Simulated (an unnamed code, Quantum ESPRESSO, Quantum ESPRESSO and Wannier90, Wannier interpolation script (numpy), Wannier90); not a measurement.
# CrTe: anomalous Hall and Nernst conductivities from Wannier functions

Wanted: a Wannier model of CrTe with spin–orbit coupling, checked against the run, and its Hall response.

Main program and level: Quantum ESPRESSO and Wannier90; PBE, plane waves, spinors with spin–orbit coupling; Wannier interpolation.

## (1) The starting structure

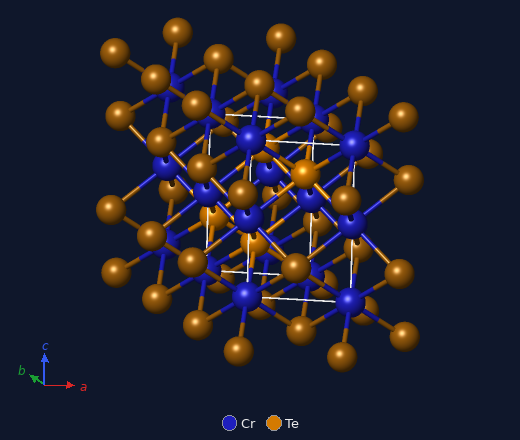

The cell as given, slightly off an axis (chromium blue, tellurium orange). 1×2×1 cells are drawn. Some periodic images of atoms are drawn too.

As a file:

```cif
data_structure
_symmetry_space_group_name_H-M 'P6_3/mmc'
_symmetry_Int_Tables_number 194
_cell_length_a 3.9810
_cell_length_b 3.9810
_cell_length_c 6.2110
_cell_angle_alpha 90.000
_cell_angle_beta 90.000
_cell_angle_gamma 120.000
_cell_volume 85.25
loop_
_atom_site_label
_atom_site_type_symbol
_atom_site_symmetry_multiplicity
_atom_site_Wyckoff_symbol
_atom_site_fract_x
_atom_site_fract_y
_atom_site_fract_z
_atom_site_occupancy
Cr1 Cr 2 a 0.00000 0.00000 0.00000 1
Te1 Te 2 c 0.33333 0.66667 0.25000 1
```

The cell is taken from the Crystallography Open Database. 

## (2) Self-consistent run

Without spin–orbit coupling the anomalous Hall conductivity of a collinear magnet vanishes, so the run uses two-component states. It also sets the energy scale for the windows of the Wannier step. With the coupling on, the direction of the moments lowers the symmetry and decides which components may be finite.

Starting order: parallel moments, majority spin along (0.00, 0.00, 1.00).

File scf.in:

```
&control
  calculation = 'scf', prefix = 'w', outdir = './tmp', pseudo_dir = './pseudo'
/
&system
  ibrav = 0, nat = 4, ntyp = 2
  ecutwfc = 80
  occupations = 'smearing', smearing = 'fd', degauss = 0.003675
  nbnd = 79
  noncolin = .true., lspinorb = .true.
  starting_magnetization(1) = 0.321, angle1(1) = 0.0000, angle2(1) = 0.0000
/
&electrons
  conv_thr = 1e-09, mixing_beta = 0.4, mixing_mode = 'plain', electron_maxstep = 100
/
CELL_PARAMETERS angstrom
 3.98100000 0.00000000 0.00000000
 -1.99050000 3.44764713 0.00000000
 0.00000000 0.00000000 6.21100000
ATOMIC_SPECIES
 Cr 1.0 Cr.upf
 Te 1.0 Te.upf
ATOMIC_POSITIONS crystal
 Cr 0.00000000 0.00000000 0.00000000
 Cr 0.00000000 0.00000000 0.50000000
 Te 0.33333333 0.66666667 0.25000000
 Te 0.66666667 0.33333333 0.75000000
K_POINTS automatic
 6 6 4 0 0 0
```

Launch:

```sh
OMP_NUM_THREADS=1 mpirun -n 16 pw.x -nk 8 -in scf.in > scf.out
```

Output:

```text
[excerpt: banner, timings and solver notes left out]
Program PWSCF v.7.5 starts
     bravais-lattice index     =            0
     lattice parameter (alat)  =       7.5230  a.u.
     unit-cell volume          =     575.2718 (a.u.)^3
     number of atoms/cell      =            4
     number of atomic types    =            2
     number of electrons       =        60.00
     number of Kohn-Sham states=           79
     kinetic-energy cutoff     =      80.0000  Ry
     charge density cutoff     =     320.0000  Ry
     scf convergence threshold =      1.0E-09
     mixing beta               =       0.4000
     number of iterations used =            8  plain     mixing
     Exchange-correlation= PBE
                           (   1   4   3   4   0   0   0)
     Noncollinear calculation with spin-orbit
     celldm(1)=   7.523000  celldm(2)=   0.000000  celldm(3)=   0.000000
     celldm(4)=   0.000000  celldm(5)=   0.000000  celldm(6)=   0.000000
     crystal axes: (cart. coord. in units of alat)
               a(1) = (   1.000000   0.000000   0.000000 )
               a(2) = (  -0.500000   0.866025   0.000000 )
               a(3) = (   0.000000   0.000000   1.560161 )
     reciprocal axes: (cart. coord. in units 2 pi/alat)
               b(1) = (  1.000000  0.577350 -0.000000 )
               b(2) = (  0.000000  1.154701  0.000000 )
               b(3) = (  0.000000 -0.000000  0.640960 )
     PseudoPot. # 1 for Cr read from file:
     ./pseudo/Cr.upf
     Pseudo is Norm-conserving + core correction, Zval = 14.0
     Generated using ONCVPSP code by D. R. Hamann
     PseudoPot. # 2 for Te read from file:
     ./pseudo/Te.upf
     Pseudo is Norm-conserving + core correction, Zval = 16.0
     Generated using ONCVPSP code by D. R. Hamann
     atomic species   valence    mass     pseudopotential
     Cr               14.00     1.00000     Cr( 1.00)
     Te               16.00     1.00000     Te( 1.00)
     24 Sym. Ops., with inversion, found (12 have fractional translation)
   Cartesian axes
     site n.     atom                  positions (alat units)
         1        Cr     tau(   1) = (   0.0000000   0.0000000   0.0000000  )
         2        Cr     tau(   2) = (   0.0000000   0.0000000   0.7800804  )
         3        Te     tau(   3) = (  -0.0000000   0.5773503   0.3900402  )
         4        Te     tau(   4) = (   0.5000000   0.2886751   1.1701206  )
     number of k points=    21  Fermi-Dirac smearing, width (Ry)=  0.0037
                       cart. coord. in units 2pi/alat
[... cut ...]
   -30.4041 -30.3995 -27.2718 -27.2680 -26.9985 -26.9437 -26.6599 -26.6548
   -24.7103 -24.7084 -24.6995 -24.6992 -24.6990 -24.6976 -24.6973 -24.6966
   -23.2499 -23.2488 -23.2446 -23.2441 -23.2382 -23.2366 -23.2360 -23.2348
   -23.2307 -23.2300 -23.2272 -23.2266   1.8718   1.8763   1.8887   1.8933
     7.3506   7.8815   7.9143   8.1843   8.2628   8.5544   9.0940   9.4159
     9.6954   9.7817  10.4394  10.5346  11.6117  11.8253  11.8585  12.2154
    12.3192  12.3472  12.8408  12.8774  14.4034  14.4636  14.7078  14.9637
    14.9772  15.2042  15.5138  15.5410  16.0834  16.1182  16.1618  16.8249
    16.8359  17.9598  19.0054  19.0587  19.8991  19.9306  20.1325
          k = 0.3333 0.5774-0.3205 (  6906 PWs)   bands (ev):
   -59.2628 -59.2628 -55.5909 -55.5909 -31.1357 -31.1348 -30.7708 -30.7707
   -30.4024 -30.4012 -27.2712 -27.2687 -26.9717 -26.9706 -26.6594 -26.6553
   -24.7103 -24.7084 -24.6995 -24.6990 -24.6984 -24.6984 -24.6973 -24.6966
   -23.2498 -23.2489 -23.2443 -23.2443 -23.2369 -23.2369 -23.2361 -23.2358
   -23.2304 -23.2300 -23.2272 -23.2269   1.8808   1.8855   1.8980   1.9029
     7.7278   7.9021   7.9202   8.0363   8.2504   8.3343   8.4302   8.7692
     9.9146   9.9876  10.8462  10.9772  11.7135  11.7297  11.9171  11.9229
    12.5007  12.5547  12.6102  12.6314  14.7810  14.7875  15.0877  15.0918
    15.2962  15.4196  15.6926  15.7369  15.9269  15.9764  17.4766  17.4797
    17.5022  17.5134  18.1860  18.3397  18.5435  18.5665  19.3143
     the Fermi energy is    13.6928 ev
!    total energy              =    -775.23104779 Ry
     estimated scf accuracy    <          1.1E-10 Ry
     smearing contrib. (-TS)   =      -0.00122470 Ry
     internal energy E=F+TS    =    -775.22982309 Ry
     The total energy is F=E-TS. E is the sum of the following terms:
     one-electron contribution =    -328.22958654 Ry
     hartree contribution      =     190.84228617 Ry
     xc contribution           =    -151.90023187 Ry
     ewald contribution        =    -485.94229085 Ry
     total magnetization       =     0.00     0.00     7.51 Bohr mag/cell
     absolute magnetization    =     7.96 Bohr mag/cell
     convergence has been achieved in  11 iterations
     XML data file, charge density, pseudopotentials, collected wavefunctions
     Called by init_run:
     Called by electrons:
     Called by c_bands:
     Called by *egterg:
     Called by h_psi:
                                        0.00s GPU  (     191 calls)
     General routines
     Parallel routines
=------------------------------------------------------------------------------=
   JOB DONE.
=------------------------------------------------------------------------------=
=------------------------------------------------------------------------------=
   JOB DONE.
=------------------------------------------------------------------------------=
```

It took 52 s on 16 MPI ranks of Arm Neoverse V2, shared host; 14 min of CPU time.

This step gave:

```
Fermi energy           : 13.69 eV
magnetization          : 0, 0, 7.51 μB
absolute magnetization : 7.96 μB
```

Spin moment in the sphere by atom:

| atom | x (μB) | y (μB) | z (μB) | size |
| --- | --- | --- | --- | --- |
| Cr1 | 0.00 | 0.00 | 3.50 | 3.50 |
| Cr2 | 0.00 | 0.00 | 3.50 | 3.50 |
| Te3 | 0.00 | 0.00 | -0.08 | 0.08 |
| Te4 | 0.00 | 0.00 | -0.08 | 0.08 |

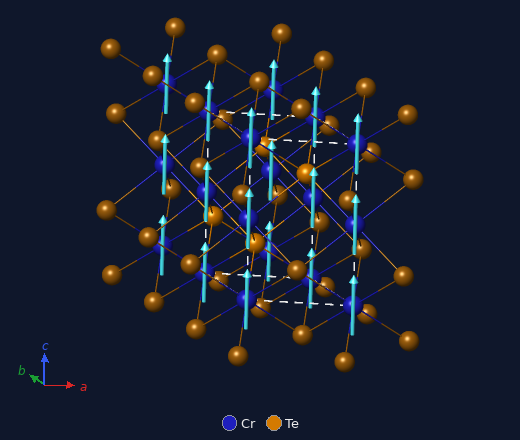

Spin moment in the sphere as arrows, the longest 3.50 μB. 1×2×1 cells are drawn. Some periodic images of atoms are drawn too.

The run ends ferromagnetic, in the typed pattern.

## (3) States along a path

A path that lies mostly off the mesh serves as the test of the interpolation.

File bands.in:

```
&control
  calculation = 'bands', prefix = 'w', outdir = './tmp', pseudo_dir = './pseudo', verbosity = 'low'
/
&system
  ibrav = 0, nat = 4, ntyp = 2
  ecutwfc = 80
  occupations = 'smearing', smearing = 'fd', degauss = 0.003675
  nbnd = 79
  noncolin = .true., lspinorb = .true.
  starting_magnetization(1) = 0.321, angle1(1) = 0.0000, angle2(1) = 0.0000
/
&electrons
  conv_thr = 1e-09, mixing_beta = 0.4, mixing_mode = 'plain', electron_maxstep = 100, diago_full_acc = .true.
/
CELL_PARAMETERS angstrom
 3.98100000 0.00000000 0.00000000
 -1.99050000 3.44764713 0.00000000
 0.00000000 0.00000000 6.21100000
ATOMIC_SPECIES
 Cr 1.0 Cr.upf
 Te 1.0 Te.upf
ATOMIC_POSITIONS crystal
 Cr 0.00000000 0.00000000 0.00000000
 Cr 0.00000000 0.00000000 0.50000000
 Te 0.33333333 0.66666667 0.25000000
 Te 0.66666667 0.33333333 0.75000000
K_POINTS crystal_b
6
 0.00000000 0.00000000 0.00000000 10
 0.50000000 0.00000000 0.00000000 10
 0.33333333 0.33333333 0.00000000 10
 0.00000000 0.00000000 0.00000000 10
 0.00000000 0.00000000 0.50000000 10
 0.50000000 0.00000000 0.50000000 10
```

Launch:

```sh
OMP_NUM_THREADS=1 mpirun -n 16 pw.x -nk 8 -in bands.in > bands.out
```

Output:

```text
[excerpt: banner, timings and solver notes left out]
[banner, memory and clock lines left out]
     bravais-lattice index     =            0
     lattice parameter (alat)  =       7.5230  a.u.
     unit-cell volume          =     575.2718 (a.u.)^3
     number of atoms/cell      =            4
     number of atomic types    =            2
     number of electrons       =        60.00
     number of Kohn-Sham states=           79
     kinetic-energy cutoff     =      80.0000  Ry
     charge density cutoff     =     320.0000  Ry
     Exchange-correlation= PBE
[...]
-23.2498 -23.2498 -23.2445 -23.2445 -23.2369 -23.2369 -23.2362 -23.2362
   -23.2305 -23.2305 -23.2267 -23.2267   1.7474   1.7474   1.7550   1.7550
     7.0543   7.0543   7.4516   7.4516   9.7731   9.7731   9.8852   9.8852
    10.5393  10.5393  10.7339  10.7339  11.4764  11.4764  12.0946  12.0946
    12.2248  12.2248  13.5596  13.5596  14.0792  14.0792  14.3573  14.3573
    15.5778  15.5778  15.6524  15.6524  15.9966  15.9966  16.0903  16.0903
    16.6622  16.6622  17.1094  17.1094  18.5810  18.5810  20.1086
     XML data file, pseudopotentials, collected wavefunctions
                                        0.00s GPU  (     419 calls)
                                        0.00s GPU  (     419 calls)
```

It took 85 s on 16 MPI ranks.

## (4) States on the Wannier mesh

This interface needs every point of a uniform mesh, without symmetry, and many empty states for the outer window.

File nscf.in:

```
&control
  calculation = 'nscf', prefix = 'w', outdir = './tmp', pseudo_dir = './pseudo', verbosity = 'low'
/
&system
  ibrav = 0, nat = 4, ntyp = 2
  ecutwfc = 80
  occupations = 'smearing', smearing = 'fd', degauss = 0.003675
  nbnd = 98
  noncolin = .true., lspinorb = .true.
  starting_magnetization(1) = 0.321, angle1(1) = 0.0000, angle2(1) = 0.0000
  nosym = .true., noinv = .true.
/
&electrons
  conv_thr = 1e-09, mixing_beta = 0.4, mixing_mode = 'plain', electron_maxstep = 100, diago_full_acc = .true.
/
CELL_PARAMETERS angstrom
 3.98100000 0.00000000 0.00000000
 -1.99050000 3.44764713 0.00000000
 0.00000000 0.00000000 6.21100000
ATOMIC_SPECIES
 Cr 1.0 Cr.upf
 Te 1.0 Te.upf
ATOMIC_POSITIONS crystal
 Cr 0.00000000 0.00000000 0.00000000
 Cr 0.00000000 0.00000000 0.50000000
 Te 0.33333333 0.66666667 0.25000000
 Te 0.66666667 0.33333333 0.75000000
K_POINTS crystal
48
 0.0000000000 0.0000000000 0.0000000000 0.02083333
 0.0000000000 0.0000000000 0.3333333333 0.02083333
 0.0000000000 0.0000000000 0.6666666667 0.02083333
 ... (the rest of the uniform mesh)
```

Launch:

```sh
OMP_NUM_THREADS=1 mpirun -n 16 pw.x -nk 8 -in nscf.in > nscf.out
```

Output:

```text
[excerpt: banner, timings and solver notes left out]
[banner, memory and clock lines left out]
     bravais-lattice index     =            0
     lattice parameter (alat)  =       7.5230  a.u.
     unit-cell volume          =     575.2718 (a.u.)^3
     number of atoms/cell      =            4
     number of atomic types    =            2
     number of electrons       =        60.00
     number of Kohn-Sham states=           98
     kinetic-energy cutoff     =      80.0000  Ry
     charge density cutoff     =     320.0000  Ry
[...]
15.1641  15.3922  15.5549  15.7113  15.9575  16.2251  16.7664  17.1410
    17.2927  17.4287  18.4524  18.6914  19.1457  19.2302  20.0060  20.1339
    20.2288  20.6290  20.8958  21.2403  21.4652  22.0818  22.3655  22.7780
    24.1555  24.7476  25.7811  26.1205  26.2003  26.5043  26.9774  27.0424
    27.6537  27.8903
     the Fermi energy is    13.7370 ev
     (compare with:    13.6928 eV, computed in scf)
     XML data file, pseudopotentials, collected wavefunctions
                                        0.00s GPU  (     240 calls)
                                        0.00s GPU  (     240 calls)
```

Run time: 89 s. Hardware: 16 MPI ranks; 24 min of CPU time.

## (5) The interface to Wannier90

Overlaps between neighbouring points give spreads and the position operator; the spin matrices serve the spin current.

File pw2wan.in:

```
&inputpp
  outdir = './tmp', prefix = 'w', seedname = 'w'
  write_mmn = .true., write_amn = .true., write_spn = .true., spn_formatted = .true.
/
```

Launch:

```sh
OMP_NUM_THREADS=1 mpirun -n 16 pw2wannier90.x -in pw2wan.in > pw2wannier90.out
```

Output:

```text
[excerpt: banner, timings and solver notes left out]
[banner, memory and clock lines left out]
     Reading nscf_save data
     ./tmp/w.save/
     IMPORTANT: XC functional enforced from input :
     Exchange-correlation= PBE
                           (   1   4   3   4   0   0   0)
     Any further DFT definition will be discarded
     Please, verify this is what you really want
     Reading collected, re-writing distributed wavefunctions
      Spin CASE ( non-collinear )
  Wannier mode is: standalone
  -----------------
  *** Reading nnkp
  -----------------
[...]
0.000000    0.000000    0.000000  2  1  1    1.000000
[... cut ...]
  *** Compute  A projections
  Number of local k points =       48
  AMN calculated
  ---------------
  *** Compute  M
  ---------------
  Number of local k points =       48
  MMN calculated
  ------------------
  *** Compute  Spin
  ------------------
  Number of local k points =       48
  SPIN calculated
  *** Orbital terms are not computed
  *** SHC terms are not computed
  ----------------
  *** Write bands
  ----------------
  *** Plot info is not printed
  *** Parity info is not printed
  ------------
  *** Stop pp
  ------------
     Internal routines:
     Internal routines:
```

Elapsed: 16 s, on 16 MPI ranks.

## (6) Wannier90

The subspace is chosen for smoothness across the zone with the frozen states kept; with no localisation steps the functions are the projections of the trial orbitals on that subspace.

File w.win:

```
num_wann = 40
num_bands = 62
exclude_bands = 1-36
dis_win_max = 23.73
dis_froz_max = 16.69
dis_num_iter = 100
dis_conv_tol = 1e-7
dis_mix_ratio = 0.8
num_iter = 0
conv_tol = 1e-6
conv_window = 4
num_print_cycles = 50
guiding_centres = true
spinors = true
spn_formatted = true
write_u_matrices = true
begin projections
f=0.000000,0.000000,0.000000:s;d
f=0.000000,0.000000,0.500000:s;d
f=0.333333,0.666667,0.250000:s;p
f=0.666667,0.333333,0.750000:s;p
end projections
begin unit_cell_cart
ang
 3.98100000 0.00000000 0.00000000
 -1.99050000 3.44764713 0.00000000
 0.00000000 0.00000000 6.21100000
end unit_cell_cart
begin atoms_frac
Cr 0.00000000 0.00000000 0.00000000
Cr 0.00000000 0.00000000 0.50000000
Te 0.33333333 0.66666667 0.25000000
Te 0.66666667 0.33333333 0.75000000
end atoms_frac
mp_grid = 4 4 3
begin kpoints
 0.0000000000 0.0000000000 0.0000000000
 0.0000000000 0.0000000000 0.3333333333
 0.0000000000 0.0000000000 0.6666666667
 ... (the rest of the uniform mesh)
end kpoints
```

Launch:

```sh
OMP_NUM_THREADS=1 mpirun -n 16 wannier90.x w > wannier90.out
```

Output:

```text
[excerpt: banners, tables of k-points and intermediate centres left out]
                                    SYSTEM
                                    ------
                              Lattice Vectors (Ang)
                    a_1     3.981000   0.000000   0.000000
                    a_2    -1.990500   3.447647   0.000000
                    a_3     0.000000   0.000000   6.211000
                   Unit Cell Volume:      85.24649  (Ang^3)
                        Reciprocal-Space Vectors (Ang^-1)
                    b_1     1.578293   0.911228  -0.000000
                    b_2     0.000000   1.822456   0.000000
                    b_3     0.000000  -0.000000   1.011622
 *----------------------------------------------------------------------------*
 |   Site       Fractional Coordinate          Cartesian Coordinate (Ang)     |
 +----------------------------------------------------------------------------+
 | cr   1   0.00000   0.00000   0.00000   |    0.00000   0.00000   0.00000    |
 | cr   2   0.00000   0.00000   0.50000   |    0.00000   0.00000   3.10550    |
 | te   1   0.33333   0.66667   0.25000   |   -0.00000   2.29843   1.55275    |
 | te   2   0.66667   0.33333   0.75000   |    1.99050   1.14922   4.65825    |
 *----------------------------------------------------------------------------*
[... cut ...]
  WF centre and spread   22  ( -0.001376,  0.000720,  3.106105 )     1.48321537
  WF centre and spread   23  ( -0.000050, -0.000034,  3.105454 )     0.85849560
  WF centre and spread   24  ( -0.002531,  0.000776,  3.104355 )     1.48475439
  WF centre and spread   25  ( -0.000614,  2.298596,  1.552756 )     1.58833651
  WF centre and spread   26  ( -0.001109,  2.298977,  1.552767 )     1.64756124
  WF centre and spread   27  (  0.000353,  2.298262,  1.557312 )     3.54553947
  WF centre and spread   28  ( -0.007978,  2.300152,  1.549373 )     3.02472499
  WF centre and spread   29  ( -0.012075,  2.213571,  1.552537 )     2.80192577
  WF centre and spread   30  ( -0.031562,  2.255253,  1.552916 )     3.19992282
  WF centre and spread   31  ( -0.002519,  2.391983,  1.552303 )     2.80031116
  WF centre and spread   32  ( -0.048353,  2.376164,  1.552920 )     3.12985179
  WF centre and spread   33  (  1.990046,  1.149384,  4.658250 )     1.58812168
  WF centre and spread   34  (  1.989685,  1.149612,  4.658255 )     1.64950550
  WF centre and spread   35  (  1.989830,  1.148565,  4.662758 )     3.54827721
  WF centre and spread   36  (  1.978779,  1.154539,  4.654906 )     3.00933533
  WF centre and spread   37  (  1.981374,  1.234873,  4.658579 )     2.79715418
  WF centre and spread   38  (  1.967477,  1.229157,  4.658218 )     3.16211662
  WF centre and spread   39  (  1.989018,  1.063634,  4.658401 )     2.80198859
  WF centre and spread   40  (  1.949433,  1.087071,  4.658075 )     3.18597533
  Sum of centres and spreads ( 15.091496, 27.882223, 86.950758 )    99.50159107
         Spreads (Ang^2)       Omega I      =    57.889084759
        ================       Omega D      =     2.937128463
                               Omega OD     =    38.675377927
    Final Spread (Ang^2)       Omega Total  =    99.501591149
 Writing checkpoint file w.chk... done
 *---------------------------------------------------------------------------*
 |                               PLOTTING                                    |
 *---------------------------------------------------------------------------*
 *===========================================================================*
 *===========================================================================*
 All done: wannier90 exiting
```

Wannier90's subspace iteration was stopped at its cap, which is common practice; the check of the interpolation is the first test of the model.

Numbers from this step:

```yaml
gauge_invariant_spread: 57.89 Å²
diagonal_spread: 2.937 Å²
off_diagonal_spread: 38.68 Å²
total_spread: 99.50 Å²
```

(Part 1 of 3 ends here.)

[Logs and program files are shortened in this print: banners, set-up blocks, solver, clock and traceback lines can be left out without a mark of their own.]

[Logs are printed without paths, hosts, clocks, repeated set-up lines and the standing remarks that a program may print on its own settings, such as how far it seeks lower states.]

[Hosts, paths, dates, database ids (printed as entryN), source tags and the programs' standing remarks are cut or masked in the printed files.]

[Where a cell is said to come from a database of computed structures, the database is the Materials Project.]

[Lattice constants of own cells that a recipe calls measured were typed without a cited source.]
